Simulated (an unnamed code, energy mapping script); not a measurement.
# GdSe: J from the energies of magnetic orders

Wanted: the magnetic order of GdSe, its couplings and an estimate of its ordering temperature, by HSE06.

Calculated with the unnamed code; HSE06; plane waves, collinear spin, no spin–orbit coupling.

### 1. The starting structure

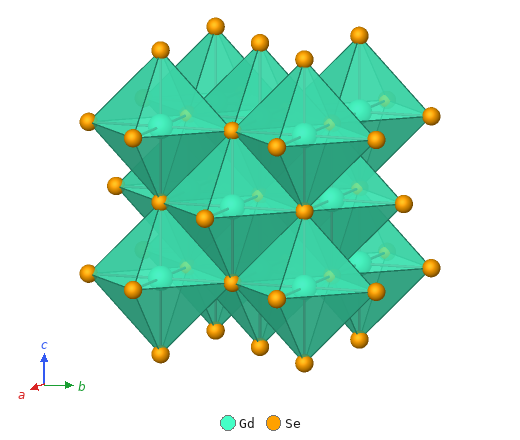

The starting structure, seen slightly off an axis (gadolinium teal, selenium orange). This picture shows the conventional cell, with its axes. Some periodic images of atoms are drawn too.

Structure file:

```cif
data_structure
_symmetry_space_group_name_H-M 'Fm-3m'
_symmetry_Int_Tables_number 225
_cell_length_a 5.7710
_cell_length_b 5.7710
_cell_length_c 5.7710
_cell_angle_alpha 90.000
_cell_angle_beta 90.000
_cell_angle_gamma 90.000
_cell_volume 192.20
loop_
_atom_site_label
_atom_site_type_symbol
_atom_site_symmetry_multiplicity
_atom_site_Wyckoff_symbol
_atom_site_fract_x
_atom_site_fract_y
_atom_site_fract_z
_atom_site_occupancy
Gd1 Gd 4 a 0.00000 0.00000 0.00000 1
Se1 Se 4 b 0.50000 0.00000 0.00000 1
```

Exact exchange localises the open shell without a U to choose, and it is dear.

### 2. Order 1: parallel, cell A of 4 atoms

Each cell gets its own parallel run on the same mesh, so that most of the mesh error cancels in the differences.

File input.yaml:

```yaml
crystal:
  lattice:
    - [0.0, -2.8855, -2.8855]
    - [-2.8855, 0.0, -2.8855]
    - [2.8855, 2.8855, -5.771]
  atoms:
    - { symbol: Gd, position: [0.5, 0.5, 0.5], spin: 7.0 }
    - { symbol: Gd, position: [0.0, 0.0, 0.0], spin: 7.0 }
    - { symbol: Se, position: [0.75, 0.75, 0.75] }
    - { symbol: Se, position: [0.25, 0.25, 0.25] }
magnetization:
  spin_polarized: true
kpoints:
  mp_grid: { grid: [6, 6, 6] }
hamiltonian:
  xc: hse06
scf:
  occupations: { method: fermi_dirac, width: 0.05 }
output:
  eigenvalues: true
```

Run with:

```console
> dft run input.yaml --threads 4 --pin off --max-ram 8192MiB --backend cpu --events-out ev --progress --plain --runs-dir out
```

Numbers of over 12 decimals in the logs are rounded to 6 here.

Log:

```text
Engine: dft, aarch64-unknown-linux-gnu
Pseudopotentials: kind: paw
Pseudopotential: Gd, paw, valence charge 18, recommended cutoff 420 eV (normal), Gd.paw
Pseudopotential: Se, paw, valence charge 16, recommended cutoff 420 eV (normal), Se.paw
Functional definition: HSE06
  parameter a = 0.25
  parameter omega = 0.11/bohr
  exchange = pbe_x - a*pbe_x_sr(omega) + a*exact_x_sr(omega)
  correlation = pbe_c
Crystal: 4 atoms, lattice volume = 96.100 Å³
Basis set: ecut = 420 eV, 1901 PW (Γ)
Bands: 50, of which v1, the nominal top of the filled ones, is band 34 counted from 1 (33 counted from 0)
Symmetry: 24 space group operations
Space group: Fm-3m (ITA 225), of the structure as read, at distance tolerance 4.6e-5 Å
Magnetic group: BNS 225.116 (UNI 1618), of the structure as read, at distance tolerance 4.6e-5 Å
k-points: 32 of 216
Non-local potential: Gd, projectors of the file, l = 0: 3, l = 1: 2, l = 2: 2, l = 3: 3
Non-local potential: Se, projectors of the file, l = 0: 2, l = 1: 2, l = 2: 3, l = 3: 1
PAW form: soft (Blöchl's): semilocal exchange-correlation on the pseudo side does not see the compensation charge
PAW frozen core: Gd, regenerated for the run's functional, and the local potential with it (the file was generated under x = pbe(κ = 0.804, μ = 0.219515), c = pbe(β = 0.066725))
PAW frozen core: Se, regenerated for the run's functional, and the local potential with it (the file was generated under x = pbe(κ = 0.804, μ = 0.219515), c = pbe(β = 0.066725))
PAW one-centre angular grid: Gd, 590 points (default); XC on 96 Gauss nodes
PAW one-centre angular grid: Se, 590 points (default); XC on 64 Gauss nodes
Initial density: superposition of atomic densities (chi_scale 0.1, normalization cell, long waves kept (reshape's long-wave potential 0.00 eV rms))
Starting moments: Σ|m| = 14 μB on 2 of 4 sites
Initial wavefunctions: pseudopotential atomic-orbital guess
Functional: x = pbe(κ = 0.804, μ = 0.219515), c = pbe(β = 0.066725), warm-up for x = pbe(κ = 0.804, μ = 0.219515) + 0.25 (exact − pbe) at short range (hse, ω = 0.207870 Å⁻¹), c = pbe(β = 0.066725); HSE06 as pw.x's `hse` composes it (authors' and Libxc's form: `xc: wpbeh`)
SCF iter   1: F=—  HF=-29612.908304 eV  |F-HF|=—  |Δ(HF+E_count)|=         —  Δρ=2.19e-1 (↑2.19e-1 ↓1.44e-1)  dr2=1.22e2  dr2_m=7.62e0  M=10.264 μB ∫|m|=10.270 μB  β_m=0.07  ethr=1.00e-1  ⟨swp⟩=4.8  Hψ=7599  notcnv=0
Mixer restart at iter 1: flushing history
preconditioner: auto → Kerker (q_TF=auto, 2.575 Å⁻¹)  [metal: Δε(μ)=0.006 eV  Ē_g=11.468 eV  σ=0.050 eV  W_gap=0.03  n_scr=28 (ndim 8)  ℏωp=25.1 eV  f_vac=0.000  D(μ)=41.12/eV (n_scr^D=1104)]
spin=Collinear: Kerker preconditioning applied to the charge; magnetization (m = ρ↑ − ρ↓) channel mixes plain (no charge-response kernel on spin).
SCF iter   2: F=—  HF=-29608.086535 eV  |F-HF|=—  |Δ(HF+E_count)|=    4.82e0  Δρ=1.99e-1 (↑1.99e-1 ↓1.27e-1)  dr2=1.87e1  dr2_m=2.17e1  M=12.236 μB ∫|m|=12.637 μB  β_m=0.93  ethr=1.00e-1  ⟨swp⟩=2.1  Hψ=6404  notcnv=0  defer=2
Mixer restart at iter 2: flushing history
SCF iter   3: F=—  HF=-29605.961674 eV  |F-HF|=—  |Δ(HF+E_count)|=    2.12e0  Δρ=1.08e-1 (↑6.56e-2 ↓1.08e-1)  dr2=2.72e0  dr2_m=6.18e0  M=13.610 μB ∫|m|=13.869 μB  β_m=0.54  ethr=2.75e-2  ⟨swp⟩=3.6  Hψ=7381  notcnv=0  defer=9
Mixer restart at iter 3: flushing history
SCF iter   4: F=—  HF=-29604.557567 eV  |F-HF|=—  |Δ(HF+E_count)|=    1.40e0  Δρ=3.90e-2 (↑3.13e-2 ↓3.90e-2)  dr2=1.96e0  dr2_m=7.67e-1  M=13.135 μB ∫|m|=13.376 μB  β_m=1.00  ethr=4.00e-3  ⟨swp⟩=3.4  Hψ=7460  notcnv=0  defer=10
SCF iter   5: F=—  HF=-29606.045254 eV  |F-HF|=—  |Δ(HF+E_count)|=    1.49e0  Δρ=1.54e-2 (↑1.54e-2 ↓1.45e-2)  dr2=1.14e0  dr2_m=1.42e-2  M=13.108 μB ∫|m|=13.328 μB  β_m=0.30  ethr=2.89e-3  ⟨swp⟩=2.9  Hψ=6876  notcnv=0  defer=9
Mixer restart at iter 5: flushing history
spin-set hold released at iteration 5 (site moments contracting): the magnetisation degrees of freedom join the quasi-Newton model from the next iteration; the mixer history was flushed
SCF iter   6: F=—  HF=-29608.000178 eV  |F-HF|=—  |Δ(HF+E_count)|=    1.95e0  Δρ=1.91e-2 (↑1.22e-2 ↓1.91e-2)  dr2=5.22e-1  dr2_m=7.88e-2  M=13.374 μB ∫|m|=13.575 μB  β_m=0.61  ethr=1.67e-3  ⟨swp⟩=3.0  Hψ=6562  notcnv=0  defer=6
[...]
eigensolver tolerance schedule: the retry pair's looser diagonalisation over-reported the residual by 0.54 of it (diagonalisation noise at 0.56 of the residual, at the tolerance the schedule requests for it); recorded, not acted on — ethr = c·dr2/N_el stays at c = 1.0e-1
[...]
SCF 1 converged in 17 iterations: F = -29610.032671 eV  dr2 = 1.81e-10
  greatest PAW one-centre occupation: 1.000 electrons in one spin orbital (limit 2), on the Se atom at site 3 (counted from 0), in its partial waves of l = 2
Initial density: handed on by an earlier stage of this run
Starting moments: Σ|m| = 14 μB on 2 of 4 sites; this step starts from the density that it was given
Initial wavefunctions: those handed on with the density
Functional: x = pbe(κ = 0.804, μ = 0.219515) + 0.25 (exact − pbe) at short range (hse, ω = 0.207870 Å⁻¹), c = pbe(β = 0.066725); HSE06 as pw.x's `hse` composes it (authors' and Libxc's form: `xc: wpbeh`)
Exchange kernel: α = 0.2500, screened, ω = 0.2079 Å⁻¹, Wigner–Seitz truncation, v(0) = 1046.8191 eV·Å³, q-mesh 6×6×6, nearest image of the exchange supercell L = 24.48 Å, pair-density grid 24×24×45, without the augmentation charges, whose exchange is taken in its separable form by FFT convolution over the k-point mesh (the finest that the files' search goes to), smooth part of the exact exchange by density-matrix convolution
Frozen-core exchange: fock
[...]
preconditioner: auto → none  [insulator: Δε(μ)=0.117 eV  Ē_g=10.942 eV  σ=0.050 eV  W_gap=0.51  n_scr=28 (ndim 8)  ℏωp=21.4 eV  f_vac=0.000  D(μ)=1.15/eV (n_scr^D=2)]
[...]
preconditioner: auto → Kerker (q_TF=auto, 2.575 Å⁻¹)  [metal: Δε(μ)=0.077 eV  Ē_g=10.943 eV  σ=0.050 eV  W_gap=0.36  n_scr=28 (ndim 8)  ℏωp=21.4 eV  f_vac=0.000  D(μ)=1.21/eV (n_scr^D=2)]
spin=Collinear: Kerker preconditioning applied to the charge; magnetization (m = ρ↑ − ρ↓) channel mixes plain (no charge-response kernel on spin).
[...]
SCF iter   4: F=—  HF=-29618.590676 eV  |F-HF|=—  |Δ(HF+E_count)|=   5.44e-3  Δρ=1.51e-3 (↑1.51e-3 ↓1.03e-3)  dr2=6.66e-3  dr2_m=7.61e-4  M=14.219 μB ∫|m|=14.394 μB  β_m=0.74  ethr=2.61e-5  ⟨swp⟩=3.1  Hψ=6739  notcnv=0
SCF iter   5: F=—  HF=-29618.588810 eV  |F-HF|=—  |Δ(HF+E_count)|=   1.87e-3  Δρ=2.84e-4 (↑2.29e-4 ↓2.84e-4)  dr2=1.33e-4  dr2_m=1.91e-6  M=14.225 μB ∫|m|=14.405 μB  β_m=0.81  ethr=9.74e-6  ⟨swp⟩=3.6  Hψ=7409  notcnv=0
SCF iter   6: F=—  HF=-29618.588961 eV  |F-HF|=—  |Δ(HF+E_count)|=   1.51e-4  Δρ=1.62e-4 (↑1.62e-4 ↓1.52e-4)  dr2=7.10e-5  dr2_m=1.17e-6  M=14.226 μB ∫|m|=14.407 μB  β_m=0.91  ethr=1.29e-7  ⟨swp⟩=4.7  Hψ=9440  notcnv=0
SCF iter   7: F=-29618.588936 eV  HF=-29618.588939 eV  |F-HF|=2.76e-6  |Δ(HF+E_count)|=   2.26e-5  Δρ=2.91e-5 (↑2.91e-5 ↓2.07e-5)  dr2=2.86e-6  dr2_m=8.38e-8  M=14.226 μB ∫|m|=14.408 μB  ethr=9.56e-8  ⟨swp⟩=3.1  Hψ=6564  notcnv=0
SCF 2 stopped early in 7 iterations: F = -29618.588936 eV  dr2 = 2.86e-6
  greatest PAW one-centre occupation: 1.001 electrons in one spin orbital (limit 2), on the Gd atom at site 1 (counted from 0), in its partial waves of l = 0
hybrid outer 1: dexx = +1.423e-1 eV, tail = 8.86e-4 eV
Exchange kernel: α = 0.2500, screened, ω = 0.2079 Å⁻¹, Wigner–Seitz truncation, v(0) = 1046.8191 eV·Å³, q-mesh 6×6×6, nearest image of the exchange supercell L = 24.48 Å, pair-density grid 24×24×45, without the augmentation charges, whose exchange is taken in its separable form by FFT convolution over the k-point mesh (the finest that the files' search goes to), smooth part of the exact exchange by density-matrix convolution
Frozen-core exchange: fock
SCF iter   1: F=—  HF=-29618.589793 eV  |F-HF|=—  |Δ(HF+E_count)|=         —  Δρ=8.49e-5 (↑8.03e-5 ↓8.49e-5)  dr2=2.62e-5  dr2_m=9.77e-7  M=14.225 μB ∫|m|=14.407 μB  β_m=0.30  ethr=6.51e-6  ⟨swp⟩=3.6  Hψ=7091  notcnv=0
preconditioner: auto → Kerker (q_TF=auto, 2.575 Å⁻¹)  [metal: Δε(μ)=0.036 eV  Ē_g=11.071 eV  σ=0.050 eV  W_gap=0.18  n_scr=28 (ndim 8)  ℏωp=21.4 eV  f_vac=0.000  D(μ)=1.41/eV (n_scr^D=2)]
spin=Collinear: Kerker preconditioning applied to the charge; magnetization (m = ρ↑ − ρ↓) channel mixes plain (no charge-response kernel on spin).
SCF iter   2: F=—  HF=-29618.589823 eV  |F-HF|=—  |Δ(HF+E_count)|=   3.07e-5  Δρ=8.36e-5 (↑6.98e-5 ↓8.36e-5)  dr2=2.54e-5  dr2_m=3.87e-7  M=14.225 μB ∫|m|=14.406 μB  β_m=0.40  ethr=3.66e-8  ⟨swp⟩=4.6  Hψ=9286  notcnv=0
SCF iter   3: F=—  HF=-29618.589820 eV  |F-HF|=—  |Δ(HF+E_count)|=   2.89e-6  Δρ=5.48e-5 (↑4.45e-5 ↓5.48e-5)  dr2=1.21e-5  dr2_m=1.27e-7  M=14.225 μB ∫|m|=14.406 μB  β_m=0.70  ethr=3.66e-8  ⟨swp⟩=2.3  Hψ=5454  notcnv=0
iter 4 solved again at ethr=3.39e-10 eV; its pass at ethr=1.78e-8 eV (dr2=2.30e-7 eV) is discarded
SCF iter   4: F=—  HF=-29618.589818 eV  |F-HF|=—  |Δ(HF+E_count)|=   2.56e-6  Δρ=1.06e-5 (↑9.45e-6 ↓1.06e-5)  dr2=2.36e-7  dr2_m=4.19e-9  M=14.225 μB ∫|m|=14.406 μB  β_m=0.80  ethr=3.39e-10  ⟨swp⟩=4.9  Hψ=15339  notcnv=0  defer=5
SCF iter   5: F=-29618.589818 eV  HF=-29618.589818 eV  |F-HF|=2.48e-8  |Δ(HF+E_count)|=   1.95e-9  Δρ=4.18e-6 (↑4.18e-6 ↓4.11e-6)  dr2=5.73e-8  dr2_m=3.61e-10  M=14.225 μB ∫|m|=14.406 μB  ethr=3.27e-10  ⟨swp⟩=4.0  Hψ=6999  notcnv=0  defer=5
SCF 3 converged in 5 iterations: F = -29618.589818 eV  dr2 = 5.73e-8
hybrid outer 2: dexx = +1.385e-5 eV, tail = 5.97e-7 eV, Δε = 2.13e-2 eV (about 8.26e-4 eV left of the loop's levels)
this state was not tested for a lower state beside it, because the functional holds exact exchange (a hybrid, or Hartree-Fock), whose exchange loop this test does not read (fock_operator); the stability check (scf.self_checks: high) cannot read this state: a pseudopotential is PAW: the check reads norm-conserving sets alone
hybrid SCF converged: 2 outer / 12 inner (+17 warm-up), last move |dexx| = 1.39e-5 eV, tail = 5.97e-7 eV
Magnetization: 14.2248 μB (41.1124 up, 26.8876 down)
Absolute magnetization: 14.3997 μB (∫|ρ↑−ρ↓|, with the PAW one-centre terms)
Spin contamination: 0.0222 ħ² per cell (⟨S²⟩ above its minimum at these occupations)
Per-site moments (μB) at R_I (Å): [(7.045122, 1.190269), (7.045122, 1.19026875), (-0.042318, 1.190269), (-0.042318, 1.19026875)]
Free energy (F): -29618.589817 eV
Frozen-core exchange: fock
Harris-Foulkes:  -29618.589817 eV  (|F-HF|=2.48e-8)
Internal energy: -29618.578455 eV  (E = F + TS)
E sigma→0 (E₀):  -29618.584136 eV
Entropy (-TS):   -0.011363 eV (-2.841 meV/atom)
Fermi energy:    14.742072 eV
--- Per-component energies (eV) ---
  E_band       = -814.856170
  E_kinetic    = 1045.634955
  E_local      = -8282.203471  (includes V_loc(G=0)·N_el)
  E_nonlocal   = -621.487025
  E_hartree    = 3842.640223
  E_xc         = -543.321008
  E_vxc        = -563.503536  (∫ρ·V_xc dr)
  E_exx        = -253.763361  (= α·E_x^exact, valence–valence)
  E_paw        = -16603.406654  (= ΣΔE_a)
  E_vpaw       = 428.956716  (= ΣTr[D̂ρ^β])
  E_aug_tail   = -0.001222  (compensation charges beyond the density's cutoff)
  E_ewald      = -8201.400659
  E_core_change = -1.270232  (= ΣΔE_core)
  E_smearing   = -0.011363  (= −TS)
  E_closure    = 0.000000  (closes the sum)
  Σ components = -29618.589817   (vs F -29618.589817, Δ=-3.64e-12)
--- Band table (eV; the first three rows and the last of 64) ---
  k-point 0 ↑: bands = [... 30 lower, 5.6445, 5.6445, 5.6455, 5.6539, 6.7382, 8.8434, 8.8434, 11.2332, ... 12 higher]
  k-point 1 ↑: bands = [... 30 lower, 5.6413, 5.6413, 5.6441, 5.6454, 6.9842, 8.9509, 8.9509, 10.7028, ... 12 higher]
  k-point 2 ↑: bands = [... 30 lower, 5.6328, 5.6328, 5.6443, 5.6451, 7.6315, 9.2638, 9.2638, 9.6432, ... 12 higher]
  k-point 31 ↓: bands = [... 30 lower, 17.3048, 17.3048, 17.3886, 17.3886, 17.5138, 17.5138, 17.6376, 17.6376, ... 12 higher]
```

The job ended after 1.7 min (4 threads of Arm Neoverse V2, shared host; peak memory 4.3 GiB).

The column dr2 measures how far the density is from self-consistency, as an energy; F and HF (Harris–Foulkes) agree once it is small.

Spin moment in the sphere by atom:

| atom | spin moment in the sphere (μB) |
| --- | --- |
| Gd1 | 7.05 |
| Gd2 | 7.05 |
| Se3 | -0.04 |
| Se4 | -0.04 |

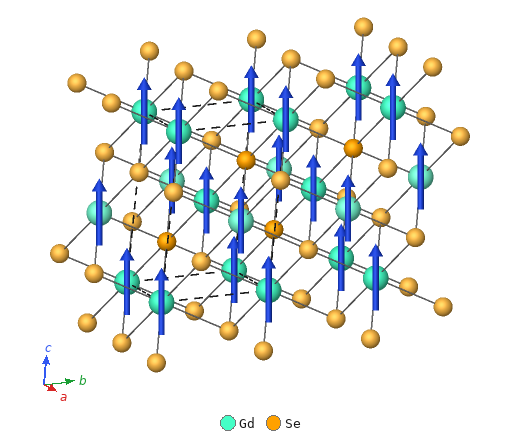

Spin moment in the sphere as arrows, the longest 7.05 μB. Up and down stand for the sign. Arrows give size and sign along the axis of quantisation, drawn up and down the page. 1×2×1 cells are drawn. Some periodic images of atoms are drawn too.

The run ends ferromagnetic.

### 3. Compensated +− start in cell A (4 atoms)

This order reverses 6 of the 12 neighbours at 4.08 Å and 6 of the 6 neighbours at 5.77 Å, counted for an average magnetic atom.

input.yaml: that of step 2 with these lines changed.

```diff
@@ -7,3 +7,3 @@
     - { symbol: Gd, position: [0.5, 0.5, 0.5], spin: 7.0 }
-    - { symbol: Gd, position: [0.0, 0.0, 0.0], spin: 7.0 }
+    - { symbol: Gd, position: [0.0, 0.0, 0.0], spin: -7.0 }
     - { symbol: Se, position: [0.75, 0.75, 0.75] }
```

Log:

```text
[...]
Crystal: 4 atoms, lattice volume = 96.100 Å³
Basis set: ecut = 420 eV, 1901 PW (Γ)
Bands: 50, of which v1, the nominal top of the filled ones, is band 34 counted from 1 (33 counted from 0)
Symmetry: 12 space group operations
[...]
k-points: 32 of 216
[...]
Starting moments: Σ|m| = 14 μB on 2 of 4 sites
Starting magnetic order: antiferromagnet; a translation exchanges its spin sublattices: spin-degenerate at every k-point
[...]
the translation (0.5, 0.5, 0.5) carries every atom to within crystal.symmetry.tolerance of an atom of its element with the starting moment reversed, but both spin channels are solved: under a hybrid functional one channel is solved only on norm-conserving pseudopotentials (hamiltonian.pseudopotentials.kind)
SCF iter   1: F=—  HF=-29612.965977 eV  |F-HF|=—  |Δ(HF+E_count)|=         —  Δρ=1.81e-1 (↑1.81e-1 ↓1.81e-1)  dr2=1.12e2  dr2_m=8.28e0  M=0.001 μB ∫|m|=9.842 μB  β_m=0.08  ethr=1.00e-1  ⟨swp⟩=5.1  Hψ=7640  notcnv=0
[...]
SCF iter  25: F=-29610.100643 eV  HF=-29610.100643 eV  |F-HF|=6.18e-10  |Δ(HF+E_count)|=  1.67e-10  Δρ=4.07e-7 (↑4.07e-7 ↓3.09e-7)  dr2=5.42e-10  dr2_m=4.07e-11  M=0.000 μB ∫|m|=14.122 μB  ethr=1.98e-12  ⟨swp⟩=3.4  Hψ=6063  notcnv=0
SCF 1 converged in 25 iterations: F = -29610.100643 eV  dr2 = 5.42e-10
[...]
Frozen-core exchange: fock
[...]
SCF 2 stopped early in 6 iterations: F = -29618.668911 eV  dr2 = 2.47e-5
[...]
hybrid outer 1: dexx = +1.308e-1 eV, tail = 9.03e-4 eV
[...]
Frozen-core exchange: fock
[...]
SCF 3 converged in 5 iterations: F = -29618.669757 eV  dr2 = 3.86e-8
[...]
Magnetization: 0.0000 μB (34.0000 up, 34.0000 down)
Absolute magnetization: 14.8101 μB (∫|ρ↑−ρ↓|, with the PAW one-centre terms)
[...]
Per-site moments (μB) at R_I (Å): [(7.129017, 1.190269), (-7.129018, 1.19026875), (1.8546287010535084e-7, 1.190269), (1.854628703809028e-7, 1.19026875)]
Free energy (F): -29618.669753 eV
Frozen-core exchange: fock
[...]
Internal energy: -29618.660517 eV  (E = F + TS)
E sigma→0 (E₀):  -29618.665135 eV
Entropy (-TS):   -0.009236 eV (-2.309 meV/atom)
Fermi energy:    14.656185 eV
[...]
--- Band table (eV; the first three rows and the last of 64) ---
  k-point 0 ↑: bands = [... 30 lower, 11.0136, 11.0342, 11.0342, 14.5039, 14.5120, 14.5120, 15.6271, 15.6271, ... 12 higher]
  k-point 1 ↑: bands = [... 30 lower, 10.5531, 10.8085, 10.8085, 14.5321, 14.6425, 14.6425, 15.9441, 15.9441, ... 12 higher]
  k-point 2 ↑: bands = [... 30 lower, 9.5869, 10.3113, 10.3113, 14.5289, 14.9554, 14.9554, 15.6378, 16.6457, ... 12 higher]
  k-point 31 ↓: bands = [... 30 lower, 8.9913, 9.2062, 9.2276, 15.2103, 15.2233, 16.1233, 16.6565, 17.4030, ... 12 higher]
```

It took 98 s on 4 threads; peak memory 4.3 GiB; 6.1 min of CPU time.

Spin moment in the sphere by atom:

| atom | spin moment in the sphere (μB) |
| --- | --- |
| Gd1 | 7.13 |
| Gd2 | -7.13 |
| Se3 | 0.00 |
| Se4 | 0.00 |

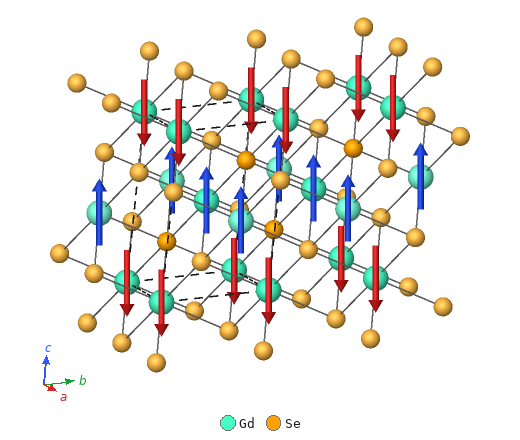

Spin moment in the sphere as arrows, the longest 7.13 μB. Up and down stand for the sign. Arrows give size and sign along the axis of quantisation, drawn up and down the page. The two directions have two colours. 1×2×1 cells are drawn. Some periodic images of atoms are drawn too.

The run ends antiferromagnetic, 40.50 meV a magnetic atom below the parallel order of its cell (energies taken at zero occupation width, not the printed F).

[end of part 1 of 2]

[Logs and program files are shortened in this print: banners, set-up blocks, solver, clock and traceback lines can be left out without a mark of their own.]

[Logs are printed without paths, hosts, clocks, repeated set-up lines and the standing remarks that a program may print on its own settings, such as how far it seeks lower states.]

[Hosts, paths, dates, database ids (printed as entryN), source tags and the programs' standing remarks are cut or masked in the printed files.]

[Where a cell is said to come from a database of computed structures, the database is the Materials Project.]
